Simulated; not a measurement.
## Geometry relaxation of CH2F3

CH2F3, multiplicity 2, computed with UKS PBE0-D4/def2-TZVP.

The geometry is a transition state displaced along its imaginary mode. The reaction was set up to form F1–H5 and to break F1–C2 (atoms counted from 1 in the order of the input); sticks are drawn by distance alone. Figures and captions count atoms from 1; the log counts them from 0 in places.

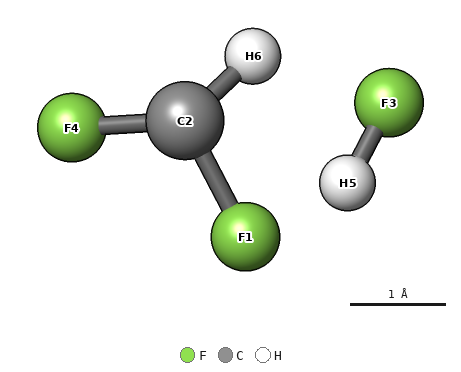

The structure as given in the input (ball-and-stick view, seen at a tilt; atoms are numbered from 1 in the order of the input). Bond lengths as drawn: C–F 1.31 to 1.38 Å, C–H 1.07 Å and F–H 1.03 Å.

Key numbers

| quantity | value |
| --- | --- |
| outcome | converged |
| total energy | −9213.4088 eV |
| mean-field energy | −9213.3690 eV |
| dispersion energy | −0.0398 eV |
| ⟨S²⟩ | 0.753 |
| SCF solution under orbital rotations | stable |
| largest force (length of the vector) at the end | 0.002 eV/Å |
| dipole moment | 0.84 D |
| hardware | 4 threads of Arm Neoverse V1, 23 GiB of memory available, shared host |
| wall time | 18 s (CPU time 65 s) |
| peak memory | 0.25 GiB |

The input
```yaml
crystal:
  periodic: [false, false, false]
  atoms:
    - {symbol: F, position_ang: [0.365907, 0.716126, -0.740989]}
    - {symbol: C, position_ang: [0.272416, 0.446472, 0.609929]}
    - {symbol: F, position_ang: [-1.123529, -0.931525, -0.653555]}
    - {symbol: F, position_ang: [1.469251, 0.270555, 1.123000]}
    - {symbol: H, position_ang: [-0.558783, -0.139663, -0.992119]}
    - {symbol: H, position_ang: [-0.425162, -0.362065, 0.653835]}
basis:
  gaussian: {orbitals: def2-TZVP}
magnetization: {spin_polarized: true, initial_magnetization: 1}
hamiltonian: {xc: pbe0, dispersion: d4}
relax: {f_tol: 0.005, max_steps: 200}
```

Run as:
```bash
dft run in.yaml --threads 4 --pin off --events-out ev --progress --plain --max-ram 9574MiB
```

Output
```
Functional definition: PBE0
  name "PBE0"
  cite "Adamo & Barone, J. Chem. Phys. 110, 6158 (1999) doi:10.1063/1.478522"
  cite "Perdew, Burke & Ernzerhof, Phys. Rev. Lett. 77, 3865 (1996) doi:10.1103/PhysRevLett.77.3865"
  parent pbe
  parameter a = 0.25
  parameter kappa = 0.804
  parameter beta = 0.06672455060314922
  exchange = (1 - a)*pbe_x(kappa = kappa, mu = beta*pi^2/3) + a*exact_x
  correlation = pbe_c(beta = beta)
736 factors; their error is unknown
mean field evaluation 1: about -9210.2327 eV, gradient 2.6e1 eV
mean field evaluation 2: about -9208.8348 eV, gradient 3.6e1 eV
mean field evaluation 4: about -9212.1574 eV, gradient 1.4e0 eV
mean field evaluation 8: about -9212.1624 eV, gradient 4.4e-2 eV
mean field evaluation 16: about -9212.1946 eV, gradient 9.3e-5 eV
mean field -9212.19455685 eV, -338.5419057145 hartree, gradient 1.2e-5 eV, S^2 0.752613; 0 other end points of the search recorded, 0 dependent functions left out
the calculation of the forces begins
reference -9212.19457418 eV, -338.5419063515 hartree; 18, 17 occupied and 118, 119 virtual orbitals, 736 factors
relax step   1: F+E_penalty+E_count = -9212.23928197 eV  Δ(F+E_penalty+E_count) = +0.000e0 eV  max|allowed force component| = 2.678e0 eV/Å  Δτ_max = 0.0000 Å  (31 SCF iters, accepted)
these checks for a lower state are left out or cut short: starts, cluster_reference, orbital_swaps, neighbouring_geometries, increment
736 factors; their error is unknown
mean field -9212.69800031 eV, -338.5604069202 hartree, gradient 2.5e-5 eV, S^2 0.752568; 0 other end points of the search recorded, 0 dependent functions left out
the calculation of the forces begins
reference -9212.69801778 eV, -338.5604075624 hartree; 18, 17 occupied and 118, 119 virtual orbitals, 736 factors
relax step   2: F+E_penalty+E_count = -9212.74206578 eV  Δ(F+E_penalty+E_count) = -5.028e-1 eV  max|allowed force component| = 2.202e0 eV/Å  Δτ_max = 0.1382 Å  (31 SCF iters, accepted)
these checks for a lower state are left out or cut short: starts, cluster_reference, orbital_swaps, neighbouring_geometries, increment
736 factors; their error is unknown
mean field evaluation 32: about -9213.1447 eV, gradient 3.4e-3 eV
mean field -9213.14473833 eV, -338.5768242397 hartree, gradient 1.8e-5 eV, S^2 0.752637; 0 other end points of the search recorded, 0 dependent functions left out
the calculation of the forces begins
reference -9213.14475595 eV, -338.5768248872 hartree; 18, 17 occupied and 118, 119 virtual orbitals, 736 factors
relax step   3: F+E_penalty+E_count = -9213.18777749 eV  Δ(F+E_penalty+E_count) = -4.457e-1 eV  max|allowed force component| = 1.225e0 eV/Å  Δτ_max = 0.1977 Å  (37 SCF iters, accepted)
these checks for a lower state are left out or cut short: starts, cluster_reference, orbital_swaps, neighbouring_geometries, increment
736 factors; their error is unknown
mean field -9213.30593093 eV, -338.5827479586 hartree, gradient 2.3e-5 eV, S^2 0.752610; 0 other end points of the search recorded, 0 dependent functions left out
the calculation of the forces begins
reference -9213.30594876 eV, -338.5827486140 hartree; 18, 17 occupied and 118, 119 virtual orbitals, 736 factors
relax step   4: F+E_penalty+E_count = -9213.34750756 eV  Δ(F+E_penalty+E_count) = -1.597e-1 eV  max|allowed force component| = 1.147e0 eV/Å  Δτ_max = 0.1947 Å  (32 SCF iters, accepted)
these checks for a lower state are left out or cut short: starts, cluster_reference, orbital_swaps, neighbouring_geometries, increment
736 factors; their error is unknown
mean field -9213.34819140 eV, -338.5843010022 hartree, gradient 2.7e-5 eV, S^2 0.752503; 0 other end points of the search recorded, 0 dependent functions left out
the calculation of the forces begins
reference -9213.34820975 eV, -338.5843016766 hartree; 18, 17 occupied and 118, 119 virtual orbitals, 736 factors
relax step   5: F+E_penalty+E_count = -9213.38824604 eV  Δ(F+E_penalty+E_count) = -4.074e-2 eV  max|allowed force component| = 8.544e-1 eV/Å  Δτ_max = 0.2000 Å  (31 SCF iters, accepted)
these checks for a lower state are left out or cut short: starts, cluster_reference, orbital_swaps, neighbouring_geometries, increment
736 factors; their error is unknown
mean field -9213.35945613 eV, -338.5847149736 hartree, gradient 1.0e-5 eV, S^2 0.752600; 0 other end points of the search recorded, 0 dependent functions left out
the calculation of the forces begins
reference -9213.35947485 eV, -338.5847156615 hartree; 18, 17 occupied and 118, 119 virtual orbitals, 736 factors
relax step   6: F+E_penalty+E_count = -9213.39871308 eV  Δ(F+E_penalty+E_count) = -1.047e-2 eV  max|allowed force component| = 4.642e-1 eV/Å  Δτ_max = 0.1015 Å  (33 SCF iters, accepted)
these checks for a lower state are left out or cut short: starts, cluster_reference, orbital_swaps, neighbouring_geometries, increment
736 factors; their error is unknown
mean field -9213.34593209 eV, -338.5842179743 hartree, gradient 1.0e-5 eV, S^2 0.752588; 0 other end points of the search recorded, 0 dependent functions left out
the calculation of the forces begins
reference -9213.34595010 eV, -338.5842186361 hartree; 18, 17 occupied and 118, 119 virtual orbitals, 736 factors
relax step   7: F+E_penalty+E_count = -9213.38713686 eV  Δ(F+E_penalty+E_count) = +1.158e-2 eV  max|allowed force component| = 5.457e-1 eV/Å  Δτ_max = 0.1951 Å  (33 SCF iters, rejected (line search))
these checks for a lower state are left out or cut short: starts, cluster_reference, orbital_swaps, neighbouring_geometries, increment
736 factors; their error is unknown
mean field evaluation 64: about -9213.3349 eV, gradient 6.4e-2 eV
mean field -9213.36834378 eV, -338.5850415885 hartree, gradient 2.7e-5 eV, S^2 0.752573; 0 other end points of the search recorded, 0 dependent functions left out
the calculation of the forces begins
reference -9213.36836233 eV, -338.5850422702 hartree; 18, 17 occupied and 118, 119 virtual orbitals, 736 factors
relax step   8: F+E_penalty+E_count = -9213.40812059 eV  Δ(F+E_penalty+E_count) = -9.408e-3 eV  max|allowed force component| = 6.707e-2 eV/Å  Δτ_max = 0.0874 Å  (32 SCF iters, accepted)
these checks for a lower state are left out or cut short: starts, cluster_reference, orbital_swaps, neighbouring_geometries, increment
736 factors; their error is unknown
mean field -9213.36870629 eV, -338.5850549107 hartree, gradient 1.6e-5 eV, S^2 0.752584; 0 other end points of the search recorded, 0 dependent functions left out
the calculation of the forces begins
reference -9213.36872486 eV, -338.5850555929 hartree; 18, 17 occupied and 118, 119 virtual orbitals, 736 factors
relax step   9: F+E_penalty+E_count = -9213.40855079 eV  Δ(F+E_penalty+E_count) = -4.302e-4 eV  max|allowed force component| = 5.676e-2 eV/Å  Δτ_max = 0.0121 Å  (33 SCF iters, accepted)
these checks for a lower state are left out or cut short: starts, cluster_reference, orbital_swaps, neighbouring_geometries, increment
736 factors; their error is unknown
mean field -9213.36879745 eV, -338.5850582607 hartree, gradient 1.6e-5 eV, S^2 0.752585; 0 other end points of the search recorded, 0 dependent functions left out
the calculation of the forces begins
reference -9213.36881608 eV, -338.5850589454 hartree; 18, 17 occupied and 118, 119 virtual orbitals, 736 factors
relax step  10: F+E_penalty+E_count = -9213.40857707 eV  Δ(F+E_penalty+E_count) = -2.628e-5 eV  max|allowed force component| = 9.815e-2 eV/Å  Δτ_max = 0.0229 Å  (32 SCF iters, accepted)
these checks for a lower state are left out or cut short: starts, cluster_reference, orbital_swaps, neighbouring_geometries, increment
736 factors; their error is unknown
mean field -9213.36894717 eV, -338.5850637626 hartree, gradient 1.6e-5 eV, S^2 0.752583; 0 other end points of the search recorded, 0 dependent functions left out
the calculation of the forces begins
reference -9213.36896578 eV, -338.5850644465 hartree; 18, 17 occupied and 118, 119 virtual orbitals, 736 factors
relax step  11: F+E_penalty+E_count = -9213.40875855 eV  Δ(F+E_penalty+E_count) = -1.815e-4 eV  max|allowed force component| = 5.658e-3 eV/Å  Δτ_max = 0.0059 Å  (35 SCF iters, accepted)
these checks for a lower state are left out or cut short: starts, cluster_reference, orbital_swaps, neighbouring_geometries, increment
736 factors; their error is unknown
mean field evaluation 96: about -9213.3690 eV, gradient 1.6e-5 eV
mean field -9213.36895247 eV, -338.5850639575 hartree, gradient 1.6e-5 eV, S^2 0.752583; 0 other end points of the search recorded, 0 dependent functions left out
the calculation of the forces begins
reference -9213.36897108 eV, -338.5850646412 hartree; 18, 17 occupied and 118, 119 virtual orbitals, 736 factors
relax step  12: F+E_penalty+E_count = -9213.40876127 eV  Δ(F+E_penalty+E_count) = -2.725e-6 eV  max|allowed force component| = 1.553e-3 eV/Å  Δτ_max = 0.0012 Å  (35 SCF iters, accepted)
```

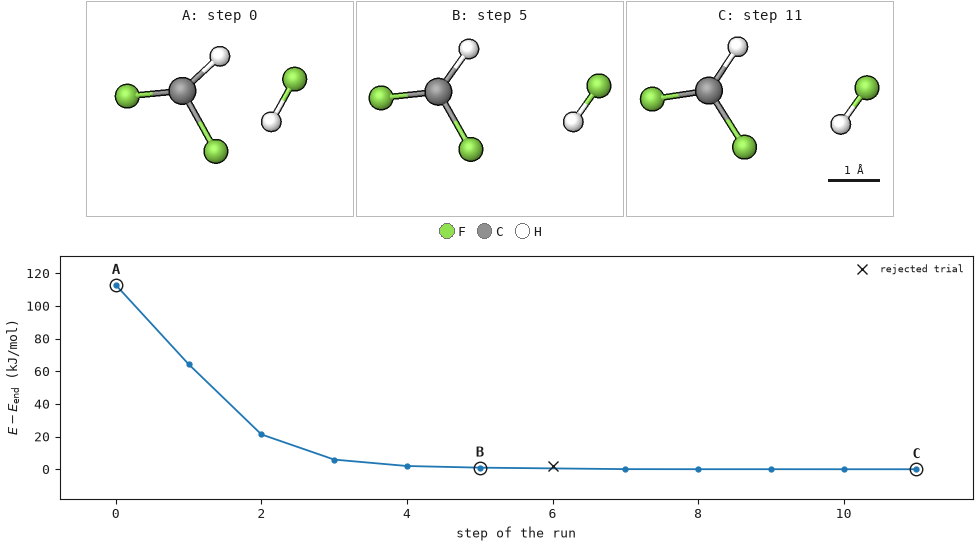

Frames of the relaxation (ball-and-stick view, seen at a tilt) above the curves, on which the letters mark them (the first geometry is step 0 here and step 1 in the log).

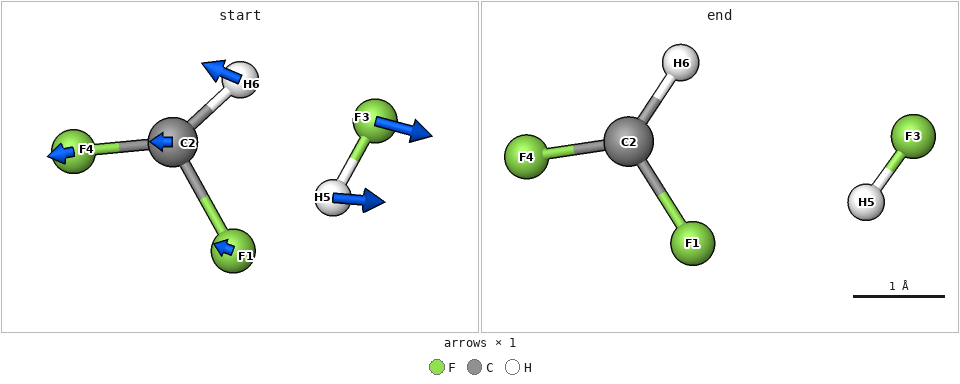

Before (left) and after (right) the relaxation, at one scale (ball-and-stick view, seen at a tilt). The blue arrows give the displacements, at true length. The largest move after the best rigid fit is that of F3, 0.67 Å. Largest moves by element: F 0.67 Å, H 0.60 Å, C 0.27 Å. Distances before and after: F3–H5 1.030 → 0.924 Å, F1–C2 1.381 → 1.336 Å, C2–H6 1.069 → 1.089 Å. Among the angles that change: F1–C2–H6 103.4° → 113.6°, F4–C2–H6 118.5° → 115.3°. After 11 geometry steps the energy has fallen by 112.8 kJ/mol. Largest force component: 2.7 eV/Å at the start, 0.0016 eV/Å at the end. The line search rejected the trial step at point 6 (counted from 0) and went back. (Atoms are counted from 1 in the order of the input.)

```
736 factors; their error is unknown
mean field -9213.36895247 eV, -338.5850639575 hartree, gradient 5.8e-5 eV, S^2 0.752583; 1 other end points of the search recorded, 0 dependent functions left out
the calculation of the forces begins
reference -9213.36897107 eV, -338.5850646412 hartree; 18, 17 occupied and 118, 119 virtual orbitals, 736 factors
Total energy: -9213.40877988 eV, -338.5865275878 hartree
Atom 0 at     0.494520     0.747109    -0.541495 Å, force     0.000690     0.000096     0.000644 eV/Å
Atom 1 at     0.452619     0.546099     0.778161 Å, force     0.000089    -0.000765     0.001144 eV/Å
Atom 2 at    -1.500286    -1.080936    -1.181329 Å, force     0.000535     0.000144     0.000015 eV/Å
Atom 3 at     1.666874     0.466971     1.275123 Å, force    -0.000195     0.000368    -0.001553 eV/Å
Atom 4 at    -0.888935    -0.426024    -1.406948 Å, force    -0.000332    -0.000260    -0.000228 eV/Å
Atom 5 at    -0.224692    -0.253319     1.076589 Å, force    -0.000788     0.000418    -0.000023 eV/Å
Dipole moment:     0.096833     0.122479     0.078045 e Å
```

Trajectory as extended XYZ (Å, eV, eV/Å), 12 frames, from step=1 to step=12
```
6
Properties=species:S:1:pos:R:3:forces:R:3 step=1 energy=-9212.23928
F     0.3659    0.7161   -0.7410    1.3900   1.4868  -0.0206
C     0.2724    0.4465    0.6099    1.4875   0.8043   0.9709
F    -1.1235   -0.9315   -0.6536   -0.2887   0.4273  -2.1632
F     1.4693    0.2706    1.1230   -0.2511   0.2390  -0.2706
H    -0.5588   -0.1397   -0.9921   -2.0573  -2.6781   0.1296
H    -0.4252   -0.3621    0.6538   -0.2804  -0.2793   1.3539
6
Properties=species:S:1:pos:R:3:forces:R:3 step=2 energy=-9212.74207
F     0.3698    0.7268   -0.7122    1.0329   1.0096   0.5282
C     0.3089    0.4637    0.6499    0.4194   0.0743  -0.2000
F    -1.2024   -0.9455   -0.7662    0.5784   0.9084  -1.2495
F     1.5179    0.3058    1.1281   -0.3339   0.0615  -0.1413
H    -0.5750   -0.2036   -1.0302   -1.9756  -2.2016   0.1289
H    -0.4191   -0.3474    0.7307    0.2788   0.1479   0.9337
6
Properties=species:S:1:pos:R:3:forces:R:3 step=3 energy=-9213.18778
F     0.3945    0.7569   -0.6692    0.4532   0.2084   1.2253
C     0.3666    0.4847    0.6943   -0.6767   0.0188  -1.0529
F    -1.2700   -0.9773   -0.9493   -0.9835  -1.0490  -0.0262
F     1.5784    0.3383    1.1414    0.0074  -0.1702   0.0778
H    -0.6683   -0.3039   -1.1043    0.3869   0.5108  -0.4470
H    -0.4012   -0.2988    0.8872    0.8127   0.4813   0.2230
6
Properties=species:S:1:pos:R:3:forces:R:3 step=4 energy=-9213.34751
F     0.4311    0.7817   -0.6141    0.0281  -0.1464   1.0838
C     0.4111    0.5220    0.7399   -0.5806   0.1837  -1.1472
F    -1.3684   -1.0536   -1.0990   -0.1290  -0.1333   0.0022
F     1.6215    0.3583    1.1764    0.2995  -0.1428   0.1931
H    -0.7575   -0.3641   -1.1948    0.0039   0.0340  -0.1599
H    -0.3377   -0.2443    0.9917    0.3781   0.2047   0.0281
6
Properties=species:S:1:pos:R:3:forces:R:3 step=5 energy=-9213.38825
F     0.4839    0.7716   -0.5417    0.2811   0.2645  -0.7664
C     0.4488    0.5635    0.7575   -0.1646  -0.4966   0.8544
F    -1.4911   -1.0835   -1.1634    0.0540   0.0459  -0.0014
F     1.6522    0.4256    1.2794    0.0205   0.1644  -0.2210
H    -0.8646   -0.4292   -1.3507   -0.0625  -0.0467  -0.0335
H    -0.2290   -0.2481    1.0190   -0.1285   0.0684   0.1680
6
Properties=species:S:1:pos:R:3:forces:R:3 step=6 energy=-9213.39871
F     0.5621    0.8050   -0.5237   -0.0613  -0.0045  -0.3962
C     0.4682    0.5557    0.7724    0.0530  -0.0620   0.4642
F    -1.5264   -1.1280   -1.1899   -0.0725  -0.0884   0.0781
F     1.6650    0.4640    1.3189   -0.0929  -0.0098  -0.0276
H    -0.9497   -0.4436   -1.4041    0.1213   0.1361  -0.0887
H    -0.2190   -0.2532    1.0265    0.0524   0.0286  -0.0298
6
Properties=species:S:1:pos:R:3:forces:R:3 step=7 energy=-9213.38714 accepted=F
F     0.4739    0.7514   -0.5896    0.0597   0.0683   0.2100
C     0.4137    0.5216    0.7355    0.2059   0.1595  -0.2700
F    -1.4057   -1.0602   -1.0779    0.3494   0.4644  -0.1858
F     1.6241    0.4151    1.2367   -0.1516  -0.0276  -0.0171
H    -0.8206   -0.3572   -1.2862   -0.4403  -0.5457   0.0945
H    -0.2854   -0.2707    0.9815   -0.0232  -0.1189   0.1684
6
Properties=species:S:1:pos:R:3:forces:R:3 step=8 energy=-9213.40812
F     0.5001    0.7474   -0.5459   -0.0342  -0.0177   0.0671
C     0.4517    0.5485    0.7760    0.0287  -0.0509  -0.0436
F    -1.5012   -1.0865   -1.1945   -0.0538  -0.0570   0.0305
F     1.6649    0.4662    1.2753   -0.0167   0.0155   0.0027
H    -0.8903   -0.4218   -1.3837    0.0631   0.0655  -0.0380
H    -0.2252   -0.2539    1.0729    0.0128   0.0446  -0.0187
6
Properties=species:S:1:pos:R:3:forces:R:3 step=9 energy=-9213.40855
F     0.4967    0.7479   -0.5457   -0.0050  -0.0131   0.0331
C     0.4513    0.5454    0.7746   -0.0169  -0.0151  -0.0084
F    -1.4991   -1.0811   -1.1839   -0.0502  -0.0541   0.0230
F     1.6638    0.4665    1.2751    0.0060   0.0036  -0.0054
H    -0.8863   -0.4232   -1.3910    0.0525   0.0568  -0.0294
H    -0.2264   -0.2556    1.0711    0.0136   0.0219  -0.0129
6
Properties=species:S:1:pos:R:3:forces:R:3 step=10 energy=-9213.40858
F     0.4967    0.7471   -0.5408   -0.0005  -0.0061   0.0085
C     0.4535    0.5459    0.7788   -0.0103  -0.0003   0.0015
F    -1.5028   -1.0820   -1.1802    0.0917   0.0981  -0.0354
F     1.6671    0.4693    1.2777    0.0055   0.0000  -0.0029
H    -0.8916   -0.4262   -1.4131   -0.0898  -0.0972   0.0379
H    -0.2229   -0.2543    1.0778    0.0034   0.0055  -0.0095
6
Properties=species:S:1:pos:R:3:forces:R:3 step=11 energy=-9213.40876
F     0.4947    0.7462   -0.5418    0.0026   0.0006   0.0028
C     0.4526    0.5460    0.7780   -0.0037  -0.0032   0.0017
F    -1.4998   -1.0808   -1.1810   -0.0055  -0.0057   0.0014
F     1.6667    0.4676    1.2755    0.0020   0.0013  -0.0029
H    -0.8896   -0.4253   -1.4076    0.0051   0.0047  -0.0015
H    -0.2244   -0.2536    1.0769   -0.0005   0.0022  -0.0016
6
Properties=species:S:1:pos:R:3:forces:R:3 step=12 energy=-9213.40876
F     0.4945    0.7471   -0.5415    0.0007   0.0001   0.0006
C     0.4526    0.5461    0.7782    0.0001  -0.0008   0.0011
F    -1.5003   -1.0809   -1.1813    0.0005   0.0001   0.0000
F     1.6669    0.4670    1.2751   -0.0002   0.0004  -0.0016
H    -0.8889   -0.4260   -1.4069   -0.0003  -0.0003  -0.0002
H    -0.2247   -0.2533    1.0766   -0.0008   0.0004   0.0000
```

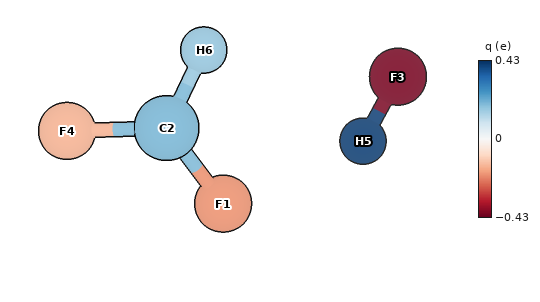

Mulliken charges, as the colour of each atom (ball-and-stick view, seen at a tilt; atoms are numbered from 1 in the order of the input; Mulliken charges depend strongly on the basis). By element: F −0.41 to −0.14, C +0.18 and H +0.15 to +0.41 e.
